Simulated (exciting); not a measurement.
## Energy of Mo₃Pt along an even scaling of the cell

System: Mo₃Pt (Pm-3m, 4 atoms in the cell).
Method: Kohn-Sham DFT of a periodic cell, PBEsol, all-electron LAPW+lo, shipped species files, no spin polarisation (exciting sodium).

The 7 runs differ only in the geometry, by an even scaling of the cell at fixed fractional positions. The structure derives from a Materials Project entry.

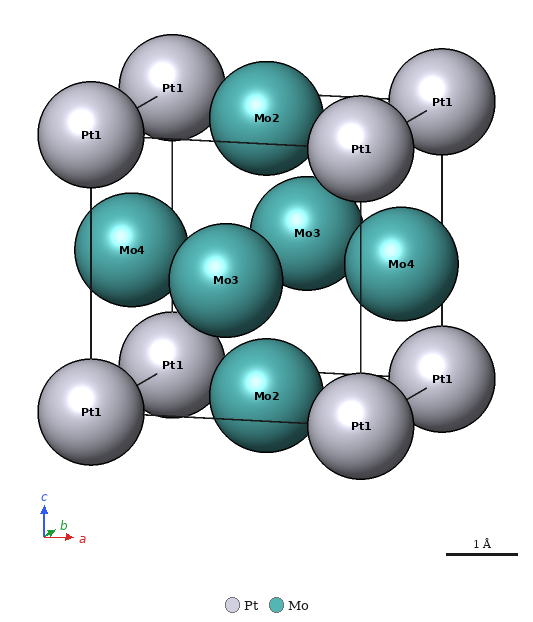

Figure 1. The structure of run 4 (spheres-only view of the cell of the calculation, seen slightly off an axis; atoms are numbered from 1 in the order of the input).

## Input of run 4
```
<input>
  <title>Mo3Pt</title>
  <structure speciespath="./" tshift="false">
    <crystal scale="1">
      <basevect>7.509741383645 0.000000000000 0.000000000000</basevect>
      <basevect>0.000000000000 7.509741383645 0.000000000000</basevect>
      <basevect>0.000000000000 0.000000000000 7.509741383645</basevect>
    </crystal>
    <species speciesfile="Pt.xml" rmt="2.3">
      <atom coord="0.000000000000 0.000000000000 0.000000000000"/>
    </species>
    <species speciesfile="Mo.xml" rmt="2.3">
      <atom coord="0.500000000000 0.500000000000 0.000000000000"/>
      <atom coord="0.500000000000 0.000000000000 0.500000000000"/>
      <atom coord="0.000000000000 0.500000000000 0.500000000000"/>
    </species>
  </structure>
  <groundstate do="fromscratch" ngridk="7 7 7" rgkmax="9" gmaxvr="14" lmaxapw="10" lmaxmat="10" lmaxvr="8" xctype="GGA_PBE_SOL" stype="Fermi Dirac" swidth="0.00183747" nempty="30" ValenceRelativity="iora*" epsengy="1e-05" epspot="1e-05" maxscl="60" tforce="true" outputlevel="normal"/>
</input>
```

Command:
```bash
OMP_NUM_THREADS=1 exciting_smp
```

Lattice vectors (Å) and fractional positions of run 4:
```
   3.973984    0.000000    0.000000
   0.000000    3.973984    0.000000
   0.000000    0.000000    3.973984
Pt  0.000000  0.000000  0.000000
Mo  0.500000  0.500000  0.000000
Mo  0.500000  0.000000  0.500000
Mo  0.000000  0.500000  0.500000
```

Run 3 has the same physical settings and fractional positions; its lattice vectors (Å) are:
```
   3.947312    0.000000    0.000000
   0.000000    3.947312    0.000000
   0.000000    0.000000    3.947312
```

## Results, with one run withheld

| run | volume per atom (Å³) | free energy per atom, from the lowest run given (meV) |
| --- | --- | --- |
| 1 | 14.748 | 10.72 |
| 2 | 15.062 | 0.00 |
| 3 | 15.376 | ? |
| 4 | 15.690 | 17.37 |
| 5 | 16.004 | 39.73 |
| 6 | 16.317 | 72.20 |
| 7 | 16.631 | 111.68 |

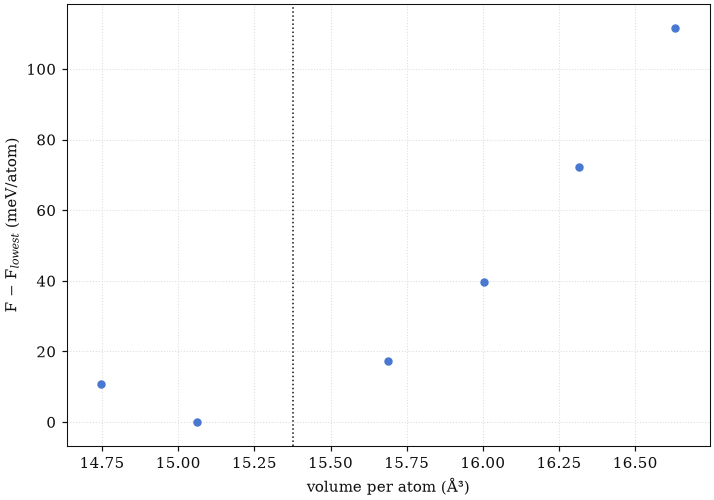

Figure 2. Free energy per atom of the runs given; the dotted line marks run 3.

What should run 3 give?

A cubic polynomial in V^(−2/3) (the Birch–Murnaghan form), fitted to the 6 runs given, misses them by at most 0.65 meV per atom. With x = V^(−2/3) − 0.15937 Å⁻², it reads F = 18.423 − 9299.2 x + 1.1417e+06 x² + 5.7351e+06 x³ (meV per atom). At run 3 it gives 2.94 meV per atom, and the run itself gives 2.82. The fit has its minimum at 15.150 Å³ per atom, where V d²F/dV² gives 303 GPa: the bulk modulus at this level, since symmetry fixes the shape and the positions.

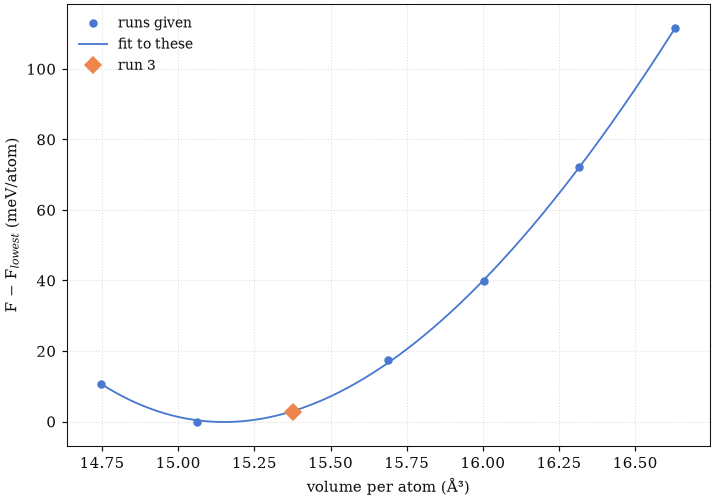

Figure 3. The fit and the withheld run.

## Some lines of the output (run 3)
```
[...]
 Fermi energy                               :         0.50173651
 DOS at Fermi energy (states/Ha/cell)       :       128.71217929
 Absolute change in total energy   (target) :  0.654963E-04  ( 0.100000E-04)
 Total energy                               :    -30583.90267670
 DOS at Fermi energy (states/Ha/cell)       :       128.71230046
 Absolute change in total energy   (target) :  0.270115E-04  ( 0.100000E-04)
 Total energy                               :    -30583.90268370
 DOS at Fermi energy (states/Ha/cell)       :       128.71230618
 Absolute change in total energy   (target) :  0.700556E-05  ( 0.100000E-04)
 Total energy                               :    -30583.90268345
 DOS at Fermi energy (states/Ha/cell)       :       128.71230401
 Absolute change in total energy   (target) :  0.250919E-06  ( 0.100000E-04)
 Total energy                               :    -30583.90268438
 DOS at Fermi energy (states/Ha/cell)       :       128.71229942
```

Notes: Spin–orbit coupling is left out, which matters for Pt.

Wall-clock times with 4 atoms in the input: PBEsol equation of state (6 runs), 3.4 to 4.7 min each; PBEsol single point, 4 min. They ran on one thread of Arm Neoverse V1. This isn't a like-for-like benchmark. The hosts were shared, so the times are rough.
